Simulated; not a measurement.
# Cl₂H₃NSi: single points with varied inputs, part 2 of 2

Gaussian basis; the settings change from run to run.

## (6) B2GP-PLYP/aug-cc-pVTZ

Options: charge +1, multiplicity 2, atoms shaken by 0.03 Å.

Input file in.yaml:

```yaml
crystal:
  periodic: [false, false, false]
  atoms:
    - {symbol: N, position_ang: [-0.086824, 1.107217, 0.014001]}
    - {symbol: Si, position_ang: [0.165478, -0.538709, -0.016178]}
    - {symbol: Cl, position_ang: [0.698949, -1.070647, 1.863566]}
    - {symbol: Cl, position_ang: [-1.397935, -1.710666, -0.577998]}
    - {symbol: H, position_ang: [-0.605734, 1.570383, 0.664080]}
    - {symbol: H, position_ang: [-0.144966, 1.583864, -0.956680]}
    - {symbol: H, position_ang: [1.311800, -0.921847, -0.923356]}
basis:
  gaussian: {orbitals: aug-cc-pVTZ}
total_charge: 1
magnetization: {spin_polarized: true, initial_magnetization: 1}
hamiltonian: {xc: {name: B2GP-PLYP}}
```

Started as:

```
dft run in.yaml --threads 2 --pin off --events-out ev --progress --plain --max-ram 22528MiB --backend cpu
```

The log of the run:

```text
Functional definition: B2GP-PLYP
  name "B2GP-PLYP"
  cite "Karton, Tarnopolsky, Lamère, Schatz & Martin, J. Phys. Chem. A 112, 12868 (2008) doi:10.1021/jp801805p"
  cite "Becke, Phys. Rev. A 38, 3098 (1988) doi:10.1103/PhysRevA.38.3098"
  cite "Lee, Yang & Parr, Phys. Rev. B 37, 785 (1988) doi:10.1103/PhysRevB.37.785"
  parameter a = 0.65
  parameter c = 0.36
  exchange = (1 - a)*b88_x + a*exact_x
  correlation = (1 - c)*lyp_c + c*(mp2_os + mp2_ss)
1488 factors; integrals over basis functions are off by at most 1.1e-3 eV
mean field evaluation 1: about -34425.2741 eV, gradient 4.4e1 eV
mean field evaluation 2: about -34425.4626 eV, gradient 4.4e1 eV
mean field evaluation 4: about -34432.1301 eV, gradient 1.2e1 eV
mean field evaluation 8: about -34433.2292 eV, gradient 3.1e0 eV
mean field evaluation 16: about -34433.9833 eV, gradient 1.5e-2 eV
mean field -34433.98329576 eV, -1265.4255459269 hartree, gradient 3.6e-6 eV, S^2 0.760292; 1 other end points of the search recorded, 0 dependent functions left out
16 core orbitals not correlated: weight in the atoms' cores, before any rotation towards them, 1.000 or more for the frozen orbitals, at most 0.000 for the correlated occupied ones
reference -34433.98342533 eV, -1265.4255506886 hartree; 13, 12 occupied and 236, 237 virtual orbitals, 1488 factors
second order -21.14979445 eV of doubles, -0.00000000 eV of singles
Total energy: -34441.59735133 eV, -1265.7053573084 hartree
```

It took 18 s on 2 threads of AMD EPYC 7R13, shared host; peak memory 1 GiB.

⟨S²⟩ 0.760.

## (7) revPBE0/def2-mTZVP

Set apart from the defaults: a point charge of 1.00 e beside it, D4 dispersion, high accuracy.

Input file in.yaml:

```yaml
crystal:
  periodic: [false, false, false]
  atoms:
    - {symbol: N, position_ang: [-0.051817, 1.099648, -0.066335]}
    - {symbol: Si, position_ang: [0.221699, -0.569511, -0.034796]}
    - {symbol: Cl, position_ang: [0.681039, -1.079587, 1.887164]}
    - {symbol: Cl, position_ang: [-1.383025, -1.725727, -0.595245]}
    - {symbol: H, position_ang: [-0.591034, 1.544920, 0.658904]}
    - {symbol: H, position_ang: [-0.138224, 1.580853, -0.947548]}
    - {symbol: H, position_ang: [1.322562, -0.918597, -0.947844]}
basis:
  gaussian: {orbitals: def2-mTZVP, point_charges: [{charge: 1.00, position_ang: [4.923, -0.298, 0.827]}]}
hamiltonian: {xc: {name: revPBE0}, dispersion: d4}
accuracy: high
```

Same command.

The log of the run:

```text
Functional definition: revPBE0
  name "revPBE0"
  cite "Zhang & Yang, Phys. Rev. Lett. 80, 890 (1998) doi:10.1103/PhysRevLett.80.890"
  cite "Adamo & Barone, J. Chem. Phys. 110, 6158 (1999) doi:10.1063/1.478522"
  cite "Perdew, Burke & Ernzerhof, Phys. Rev. Lett. 77, 3865 (1996) doi:10.1103/PhysRevLett.77.3865"
  parameter a = 0.25
  parameter kappa = 1.245
  parameter beta = 0.06672455060314922
  exchange = (1 - a)*pbe_x(kappa = kappa, mu = beta*pi^2/3) + a*exact_x
  correlation = pbe_c(beta = beta)
1784 factors; integrals over basis functions are off by at most 4.0e-9 eV
mean field evaluation 1: about -34454.3858 eV, gradient 5.7e1 eV
mean field evaluation 2: about -34447.0034 eV, gradient 7.7e1 eV
mean field evaluation 4: about -34460.2127 eV, gradient 2.6e0 eV
mean field evaluation 8: about -34460.3954 eV, gradient 2.2e-1 eV
mean field evaluation 16: about -34460.3955 eV, gradient 2.8e-5 eV
mean field -34460.39550153 eV, -1266.3961765863 hartree, gradient 2.3e-8 eV, S^2 0.000000; 0 other end points of the search recorded, 0 dependent functions left out
reference -34460.39550463 eV, -1266.3961767003 hartree; 29, 29 occupied and 65, 65 virtual orbitals, 1784 factors
Total energy: -34460.84568680 eV, -1266.4127205897 hartree
```

It took 4 s on 2 threads of AMD EPYC 7R13, shared host.

## (8) B3LYP5/aug-cc-pVTZ

Options: multiplicity 3, a grid of angular degree 23, a point charge of -1.00 e beside it.

in.yaml, as its differences from that of step 7:

```diff
@@ -11,4 +11,5 @@
 basis:
-  gaussian: {orbitals: def2-mTZVP, point_charges: [{charge: 1.00, position_ang: [4.923, -0.298, 0.827]}]}
-hamiltonian: {xc: {name: revPBE0}, dispersion: d4}
-accuracy: high
+  gaussian: {orbitals: aug-cc-pVTZ, final_grid: {core_spheres: 8, valence_spheres: 7, degree: 23}, point_charges: [{charge: -1.00, position_ang: [5.717, 0.471, -0.489]}]}
+magnetization: {spin_polarized: true, initial_magnetization: 2}
+hamiltonian: {xc: {name: B3LYP5}}
+output: {forces: true}
```

The command is unchanged.

The log of the run:

```text
Functional definition: B3LYP5
  name "B3LYP5"
  cite "Stephens, Devlin, Chabalowski & Frisch, J. Phys. Chem. 98, 11623 (1994) doi:10.1021/j100096a001"
  cite "Becke, Phys. Rev. A 38, 3098 (1988) doi:10.1103/PhysRevA.38.3098"
  cite "Lee, Yang & Parr, Phys. Rev. B 37, 785 (1988) doi:10.1103/PhysRevB.37.785"
  cite "Vosko, Wilk & Nusair, Can. J. Phys. 58, 1200 (1980) doi:10.1139/p80-159"
  parameter a0 = 0.2
  parameter ax = 0.72
  parameter ac = 0.81
  exchange = (1 - a0 - ax)*slater_x + ax*b88_x + a0*exact_x
  correlation = (1 - ac)*vwn5_c + ac*lyp_c
1467 factors; their error is unknown
mean field evaluation 1: about -34443.8030 eV, gradient 5.3e1 eV
mean field evaluation 2: about -34385.2253 eV, gradient 1.0e2 eV
mean field evaluation 4: about -34450.6800 eV, gradient 3.0e1 eV
mean field evaluation 8: about -34456.9767 eV, gradient 2.7e0 eV
mean field evaluation 16: about -34457.0800 eV, gradient 4.3e-3 eV
mean field evaluation 32: about -34456.9154 eV, gradient 2.3e0 eV
mean field -34457.08004303 eV, -1266.2743357335 hartree, gradient 1.5e-5 eV, S^2 2.004736; 5 other end points of the search recorded, 0 dependent functions left out
the calculation of the forces begins
reference -34457.08029589 eV, -1266.2743450261 hartree; 30, 28 occupied and 235, 237 virtual orbitals, 1467 factors
Total energy: -34457.08029589 eV, -1266.2743450261 hartree
Atom 0 at    -0.051817     1.099648    -0.066335 Å, force    -0.684197     0.962051    -0.127429 eV/Å
Atom 1 at     0.221699    -0.569511    -0.034796 Å, force     1.660185    -3.608044    -0.037515 eV/Å
Atom 2 at     0.681039    -1.079587     1.887164 Å, force     0.162566     0.038165     0.223903 eV/Å
Atom 3 at    -1.383025    -1.725727    -0.595245 Å, force    -0.481222     0.089655    -0.170380 eV/Å
Atom 4 at    -0.591034     1.544920     0.658904 Å, force    -0.765862     1.232626     1.581288 eV/Å
Atom 5 at    -0.138224     1.580853    -0.947548 Å, force     0.249646     1.211299    -1.630121 eV/Å
Atom 6 at     1.322562    -0.918597    -0.947844 Å, force    -0.018590     0.103052     0.153854 eV/Å
Dipole moment:     0.805055    -0.532149    -0.057979 e Å
```

Run time: 20 s. Hardware: 2 threads of AMD EPYC 7R13, shared host; peak memory 1.1 GiB.

Largest force 3.972 eV/Å, dipole 4.64 D, ⟨S²⟩ 2.005.

## (9) revPBE0/aug-cc-pVTZ

Options: charge -1, multiplicity 2, high accuracy.

in.yaml, as its differences from that of step 8:

```diff
@@ -11,5 +11,6 @@
 basis:
-  gaussian: {orbitals: aug-cc-pVTZ, final_grid: {core_spheres: 8, valence_spheres: 7, degree: 23}, point_charges: [{charge: -1.00, position_ang: [5.717, 0.471, -0.489]}]}
-magnetization: {spin_polarized: true, initial_magnetization: 2}
-hamiltonian: {xc: {name: B3LYP5}}
-output: {forces: true}
+  gaussian: {orbitals: aug-cc-pVTZ}
+total_charge: -1
+magnetization: {spin_polarized: true, initial_magnetization: 1}
+hamiltonian: {xc: {name: revPBE0}}
+accuracy: high
```

The command is unchanged.

The log of the run:

```text
Functional definition: revPBE0
  name "revPBE0"
  cite "Zhang & Yang, Phys. Rev. Lett. 80, 890 (1998) doi:10.1103/PhysRevLett.80.890"
  cite "Adamo & Barone, J. Chem. Phys. 110, 6158 (1999) doi:10.1063/1.478522"
  cite "Perdew, Burke & Ernzerhof, Phys. Rev. Lett. 77, 3865 (1996) doi:10.1103/PhysRevLett.77.3865"
  parameter a = 0.25
  parameter kappa = 1.245
  parameter beta = 0.06672455060314922
  exchange = (1 - a)*pbe_x(kappa = kappa, mu = beta*pi^2/3) + a*exact_x
  correlation = pbe_c(beta = beta)
3982 factors; integrals over basis functions are off by at most 3.6e-9 eV
mean field evaluation 1: about -34456.5977 eV, gradient 3.3e1 eV
mean field evaluation 2: about -34447.4124 eV, gradient 5.4e1 eV
mean field evaluation 4: about -34461.2000 eV, gradient 2.0e0 eV
mean field evaluation 8: about -34461.2350 eV, gradient 1.8e-1 eV
mean field evaluation 16: about -34461.2368 eV, gradient 9.2e-3 eV
mean field evaluation 32: about -34461.2368 eV, gradient 3.0e-5 eV
mean field evaluation 64: about -34461.1675 eV, gradient 1.4e0 eV
mean field -34461.23679713 eV, -1266.4270936292 hartree, gradient 5.7e-8 eV, S^2 0.750044; 10 other end points of the search recorded, 0 dependent functions left out
reference -34461.23680025 eV, -1266.4270937439 hartree; 30, 29 occupied and 235, 236 virtual orbitals, 3982 factors
Total energy: -34461.23680025 eV, -1266.4270937439 hartree
```

It took 2 min on 2 threads of AMD EPYC 7R13, shared host; peak memory 2.6 GiB.

⟨S²⟩ 0.750.

## (10) RPA/cc-pVTZ

in.yaml, as its differences from that of step 9:

```diff
@@ -11,6 +11,4 @@
 basis:
-  gaussian: {orbitals: aug-cc-pVTZ}
-total_charge: -1
-magnetization: {spin_polarized: true, initial_magnetization: 1}
-hamiltonian: {xc: {name: revPBE0}}
-accuracy: high
+  gaussian: {orbitals: cc-pVTZ}
+hamiltonian: {xc: {name: HF}}
+correlation: {method: rpa}
```

Launched as before.

The log of the run:

```text
Functional definition: HF
  name "HF"
  cite "Fock, Z. Phys. 61, 126 (1930) doi:10.1007/BF01340294"
  parent pbe
  exchange = exact_x
  correlation = 0
1017 factors; integrals over basis functions are off by at most 1.4e-3 eV
mean field evaluation 1: about -34401.9877 eV, gradient 3.4e1 eV
mean field evaluation 2: about -34402.2207 eV, gradient 3.4e1 eV
mean field evaluation 4: about -34404.7557 eV, gradient 2.6e0 eV
mean field evaluation 8: about -34404.7912 eV, gradient 2.1e-1 eV
mean field -34404.79140093 eV, -1264.3527635789 hartree, gradient 3.5e-6 eV, S^2 0.000000; 0 other end points of the search recorded, 0 dependent functions left out
16 core orbitals not correlated: weight in the atoms' cores, before any rotation towards them, 1.000 or more for the frozen orbitals, at most 0.000 for the correlated occupied ones
reference -34404.79140093 eV, -1264.3527635789 hartree; 13, 13 occupied and 145, 145 virtual orbitals, 1017 factors
Total energy: -34427.69248375 eV, -1265.1943628497 hartree
```

It took 2.1 s on 2 threads of AMD EPYC 7R13, shared host.

## (11) All runs side by side

```
                level  charge  multiplicity               geometry  functions  energy (eV)     time
           RPA/STO-3G       0             1                 shaken         35   -34021.591    0.2 s
      PBE0-DH/pcseg-2      -1             2                relaxed        174   -34451.354     14 s
    B3LYP/aug-cc-pVTZ       0             3  relaxed, point charge        265   -34463.078  1.9 min
  PBEsol/ANO-RCC-VTZP       0             1                 shaken        174   -34485.840    3.3 s
B2GP-PLYP/aug-cc-pVTZ       1             2                 shaken        265   -34441.597     18 s
   revPBE0/def2-mTZVP       0             1  relaxed, point charge         94   -34460.846      4 s
   B3LYP5/aug-cc-pVTZ       0             3  relaxed, point charge        265   -34457.080     20 s
  revPBE0/aug-cc-pVTZ      -1             2                relaxed        265   -34461.237    2 min
          RPA/cc-pVTZ       0             1                relaxed        174   -34427.692    2.1 s
```

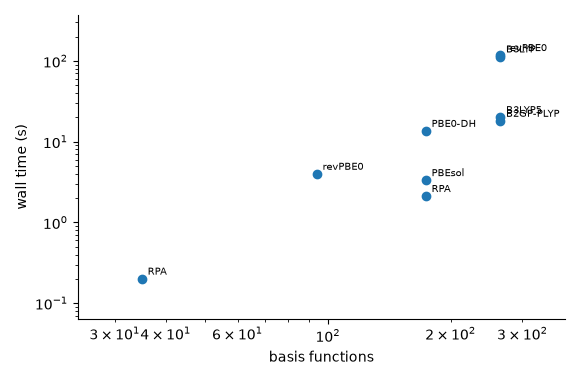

Wall time against the number of basis functions (shared host).

## (12) Outcome

The summary covers parts 1 to 2.

| quantity | value |
| --- | --- |
| runs | 9 |
| quickest | RPA/STO-3G, 0.2 s |
| slowest | revPBE0/aug-cc-pVTZ, 2 min |

**Reading.** The runs differ in state or geometry as well as level, so their energies can't be set against each other. revPBE0/aug-cc-pVTZ took 588 times as long as RPA/STO-3G. The jobs differ in tasks and options as well as level.
